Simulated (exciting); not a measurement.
# F K-edge absorption of MgF2 (Sellaite), all-electron BSE, part 2 of 2

Aim: the F K absorption edge of MgF2 (Sellaite) with the electron–hole interaction treated explicitly, and what each term of the kernel does. The measurement to meet: F K-edge XANES, fluorescence yield on MgF2 powder, reported in Investigation of per- and polyfluoroalkyl substances (PFAS) in soils and sewage sludges by fluorine K-edge XANES spectroscopy and combustion ion chromatography (pmc:8989862, 2021), with broad white line at 691.5 eV and first feature above at 706.6 eV.

exciting sodium; X-ray absorption, core-level Bethe-Salpeter equation, exchange and statically screened direct term, Tamm-Dancoff, all-electron LAPW+lo PBEsol.

So far. Step 6 (Exchange alone): Maxima (height): 5.3 eV (0.41), 8.7 eV (0.85), 10.6 eV (0.58) and 14.7 eV (0.24). The spectrum differs from the independent-particle run by 2 % r.m.s. Step 7 (Direct term alone): Maxima (height): 0.2 eV (1.03), 1.3 eV (0.93), 4.7 eV (0.57), 8.4 eV (0.19) and 16.4 eV (0.25). The spectrum differs from the singlet run by 3 % r.m.s.

## (9) Ground state with other settings

Level of this step: all-electron LAPW+lo DFT, PBEsol, ZORA valence, Dirac core, self-consistent field (exciting).

In this try the input is made faulty on purpose, to show what that does.

input.xml reads:

```
<input>
  <title>MgF2</title>
  <structure speciespath="." autormt="false" epslat="1.0e-5">
    <crystal>
      <basevect>8.7399833248 0.0000000000 0.0000000000</basevect>
      <basevect>0.0000000000 8.7399833248 0.0000000000</basevect>
      <basevect>0.0000000000 0.0000000000 5.7674441313</basevect>
    </crystal>
    <species speciesfile="Mg.xml" rmt="2.106">
      <atom coord="0.5000000000 0.5000000000 0.5000000000"/>
      <atom coord="0.0000000000 0.0000000000 0.0000000000"/>
    </species>
    <species speciesfile="F.xml" rmt="1.527">
      <atom coord="0.8030000000 0.1970000000 0.5000000000"/>
      <atom coord="0.6970000000 0.6970000000 0.0000000000"/>
      <atom coord="0.1970000000 0.8030000000 0.5000000000"/>
      <atom coord="0.3030000000 0.3030000000 0.0000000000"/>
    </species>
  </structure>
  <groundstate do="fromscratch" xctype="GGA_PBE_SOL" ngridk="3 3 5" rgkmax="3.5" gmaxvr="14" nempty="8" swidth="0.001" maxscl="100" epsengy="1e-5"/>
</input>
```

SPECIES.xml, added lines reads:

```
<lo l="L">  <!-- L = 0, 1, 2 -->
  <wf matchingOrder="0" trialEnergy="0.1500" searchE="false"/>
  <wf matchingOrder="1" trialEnergy="0.1500" searchE="false"/>
  <wf matchingOrder="0" trialEnergy="0.9000" searchE="false"/>
</lo>
```

The run is started by

```bash
OMP_NUM_THREADS=1 mpirun -n 4 exciting
```

Numbers of over 12 decimals in the logs are rounded to 6 here.

Output:

```text
EXCITING SODIUM started
********************************************************************************
* Ground-state run starting from atomic densities                              *
********************************************************************************
+ Starting initialization                                                      +
[... lattice and species ...]
 Spin treatment                             :    spin-unpolarised
 Number of Bravais lattice symmetries       :      16
[...]
+ Self-consistent loop stopped                                                 +
 STATE.OUT is written
********************************************************************************
* Groundstate module stopped                                                   *
********************************************************************************
 Total time spent (seconds)                 :        19.05
- CAUTION! Warnings have been written in file WARNING.OUT !                    -
| EXCITING SODIUM stopped                                                      =
[key lines of the parts left out:]
Total energy                               :      -797.07255791
Fermi energy                               :         0.09171550
```

Wall time 21 s (4 MPI ranks of Arm Neoverse V2, shared host).

Against the second ground state the total energy moves by 7233 meV an atom and the gap by -0.39 eV.

## (10) A changed run

In this try the input is made faulty on purpose, to show what that does.

Edit input.xml of step 9 so:

```diff
@@ -19,3 +19,20 @@
   </structure>
-  <groundstate do="fromscratch" xctype="GGA_PBE_SOL" ngridk="3 3 5" rgkmax="3.5" gmaxvr="14" nempty="8" swidth="0.001" maxscl="100" epsengy="1e-5"/>
+  <groundstate do="skip" xctype="GGA_PBE_SOL" ngridk="3 3 5" rgkmax="3.5" gmaxvr="14" nempty="8" swidth="0.001" maxscl="100" epsengy="1e-5"/>
+  <xs xstype="BSE" ngridk="3 3 5" ngridq="3 3 5" vkloff="0.097 0.273 0.493" rgkmax="3.5" nempty="28" gqmax="3" lmaxapwwf="5" lmaxemat="2" broad="0.01654" tevout="true">
+    <energywindow intv="23.757 25.374" points="439"/>
+    <screening screentype="full" nempty="49"/>
+    <BSE xas="true" xasspecies="2" xasatom="1" xasedge="K" bsetype="singlet" nstlxas="1 24"/>
+    <qpointset>
+      <qpoint>0 0 0</qpoint>
+    </qpointset>
+    <plan>
+      <doonly task="xsgeneigvec"/>
+      <doonly task="writepmatxs"/>
+      <doonly task="scrgeneigvec"/>
+      <doonly task="scrwritepmat"/>
+      <doonly task="screen"/>
+      <doonly task="scrcoulint"/>
+      <doonly task="exccoulint"/>
+    </plan>
+  </xs>
 </input>
```

input.xml for the last start (plan only) reads:

```
  <plan>
    <doonly task="bse"/>
  </plan>
```

The run is started by

```bash
OMP_NUM_THREADS=1 mpirun -n 4 exciting
OMP_NUM_THREADS=4 exciting
```

Output:

```text
| EXCITING SODIUM started for task xsgeneigvec ( 301)                          =
One-shot GS runs for BSE calculations
One-shot GS runs for k+qmt/2 grids
Info(xsgeneigvec): Generating eigenvectors for Q-point      1
Info(xsgeneigvec): Generation of eigenvectors finished
| EXCITING SODIUM started for task writepmatxs ( 320)                          =
Info(writepmatxs): Momentum matrix elements finished
| EXCITING SODIUM started for task scrgeneigvec ( 401)                         =
One-shot GS runs for BSE calculations
One-shot GS runs for k+qmt/2 grids
[...]
Info(setup_bse_block): Setting up RR part of hamiltonian
Info(setup_bse_block): Singlet spin state
Info(bse): Diagonalizing RR Hamiltonian (TDA)
Info(bse): Invoking Lapack routine ZHEEVR
      2160 eigen solutions found in the interval:
         i1=       1 i2=    2160
Info(bse): Writing excition energies and oscillator strengths to text file.
Info(makespectrum_dist): Making spectrum using formula for coupling with time reversed AR basis.
Info(makespectrum_dist): Using formalism for vanishing momentum transfer.
Info(writederived): Writing quantities derived from the macroscopic dielectric function.
Info(bselauncher): Spectrum finished for iqmt=  1
Info(bselauncher): All done for BSE type singlet
```

It took 5.7 min on 4 MPI ranks.

The input has a fault: the basis cutoff rgkmax is far too low. The spectrum differs from the singlet run by 70 % r.m.s. Moving the earlier curve by +2.4 eV leaves 8 %. The highest maximum lies at 2.7 eV (1.03), against 0.3 eV (1.00). The first bright state moves from -0.78 to 1.49 eV. The lowest bare transition of this run lies at 2.68 eV, against 0.41. A small basis shifts bands and core levels against each other.

```
E (eV)  first run  this run
  -4.0       0.03      0.01
  -3.0       0.05      0.02
  -2.0       0.10      0.03
  -1.0       0.36      0.04
   0.0       0.96      0.08
   1.0       0.85      0.21
   2.0       0.79      0.79
   3.0       0.69      0.94
   4.0       0.57      0.93
   5.0       0.55      0.82
   6.0       0.36      0.68
   7.0       0.22      0.65
   8.0       0.18      0.52
   9.0       0.15      0.28
  10.0       0.12      0.21
  11.0       0.14      0.20
  12.0       0.12      0.13
  13.0       0.10      0.13
  14.0       0.12      0.14
  15.0       0.17      0.12
  16.0       0.23      0.10
  17.0       0.19      0.15
  18.0       0.16      0.22
```

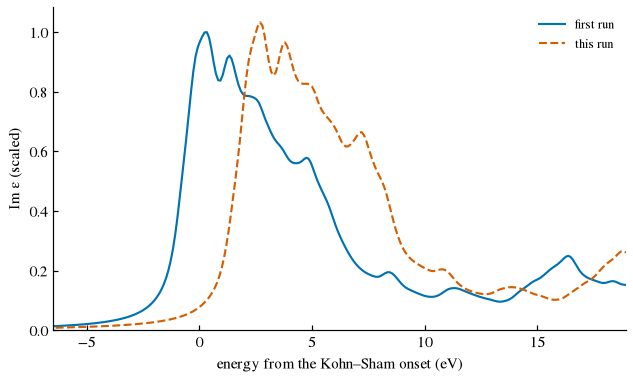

This run beside the first singlet run.

## (11) From independent particles to the full kernel

```csv
level,curve passes 0.15 (eV),highest maximum (eV),its height
IP,2.8,8.7,0.86
RPA,2.8,8.7,0.85
direct only,-1.6,0.2,1.03
singlet,-1.6,0.3,1.00
```

```
E (eV)    IP   RPA  direct only  singlet
  -4.0  0.01  0.01         0.03     0.03
  -3.0  0.01  0.01         0.05     0.05
  -2.0  0.01  0.01         0.10     0.10
  -1.0  0.01  0.01         0.38     0.36
   0.0  0.02  0.02         1.00     0.96
   1.0  0.05  0.05         0.86     0.85
   2.0  0.11  0.10         0.79     0.79
   3.0  0.18  0.17         0.69     0.69
   4.0  0.25  0.24         0.56     0.57
   5.0  0.39  0.37         0.54     0.55
   6.0  0.40  0.39         0.35     0.36
   7.0  0.58  0.57         0.21     0.22
   8.0  0.75  0.74         0.18     0.18
   9.0  0.79  0.79         0.15     0.15
  10.0  0.52  0.53         0.11     0.12
  11.0  0.52  0.53         0.13     0.14
  12.0  0.28  0.28         0.12     0.12
  13.0  0.21  0.21         0.10     0.10
  14.0  0.22  0.22         0.12     0.12
  15.0  0.21  0.21         0.17     0.17
  16.0  0.17  0.17         0.23     0.23
  17.0  0.22  0.22         0.19     0.19
  18.0  0.28  0.28         0.16     0.16
```

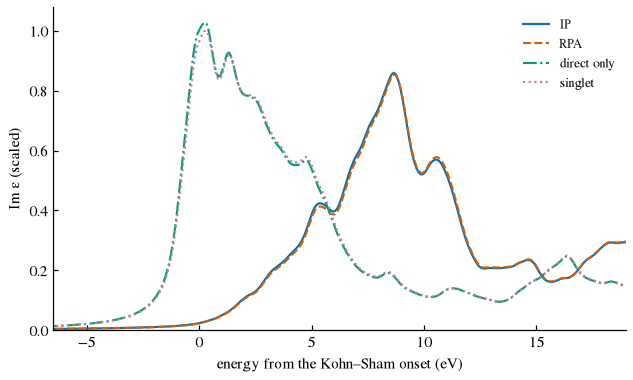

The spectrum at each level.

## (12) Against the measurement

The computed energies are raised by 35.0 eV, which puts the computed line on the measured broad white line. Each other feature is matched to a computed maximum within 0.8 eV or a fifth of its distance from that line, whichever is more; this matching is ours and leans towards agreement, and the line to align on was chosen with computed spectra in view. The paper's table may not list every feature of the spectrum.

| feature | measured (eV) | BSE (eV) | its height | difference (eV) |
| --- | --- | --- | --- | --- |
| broad white line | 691.5 | 691.5 | 1.00 | set |
| first feature above | 706.6 | 707.5 | 0.25 | 0.9 |

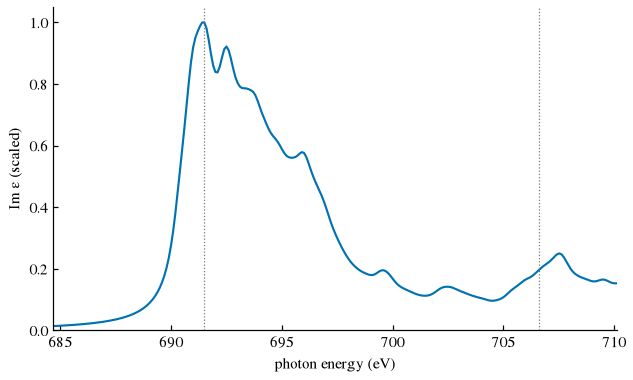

The shifted spectrum; dotted lines mark the measured features.

## (13) What came out

| Item | Value |
| --- | --- |
| absorber and edge | F K, atom 3 |
| surroundings | nearest neighbours 3 Mg at 1.98 Å (site symmetry m2m) |
| first bright state | -0.78 eV from the Kohn–Sham onset, on this mesh |
| highest maximum | 0.3 eV |
| cost of the BSE run | 8.7 min on 4 MPI ranks of Arm Neoverse V2, shared host; the last task ran on as many threads |

Against pmc:8989862, the one separation that can be compared is off by 0.9 eV. The paper names no phase; the rutile type is assumed. Is a core exciton bound? Yes on this mesh: the first bright state (over 5 % of the brightest) lies at -0.78 eV from the Kohn–Sham onset and at -1.19 eV from the lowest bare transition of its own mesh; weaker or dark states reach down to -2.01 eV. Changing the half width (eV) from 0.45 to 1.35 alters the spectrum by 23 % r.m.s. Exchange alone changes the independent-particle spectrum by 1.8 % r.m.s. Leaving exchange out of the full kernel changes the spectrum by 3 % r.m.s. Binding energies aren't converged on 45 k points, and fine structure above the first lines is partly noise of the mesh. Exchange and the short-range direct term aren't converged in the kernel cutoff. The zero comes from the unshifted 3×3×5 ground-state mesh; it is exact only where the band minimum lies on that mesh. The Kohn–Sham onset, 656 eV, is no photon energy: the scale needs a rigid shift. No quasiparticle correction widens the gap or stretches the bands. Vibrations and energy-dependent lifetimes are left out. The structure is a published determination, not relaxed.

[Banner, clock and machine lines of the logs are left out without a mark of their own.]

[Logs are printed without paths, hosts, clocks, repeated set-up lines and the standing remarks that a program may print on its own settings, such as how far it seeks lower states.]

[Hosts, paths, dates, database ids (printed as entryN), source tags and the programs' standing remarks are cut or masked in the printed files.]
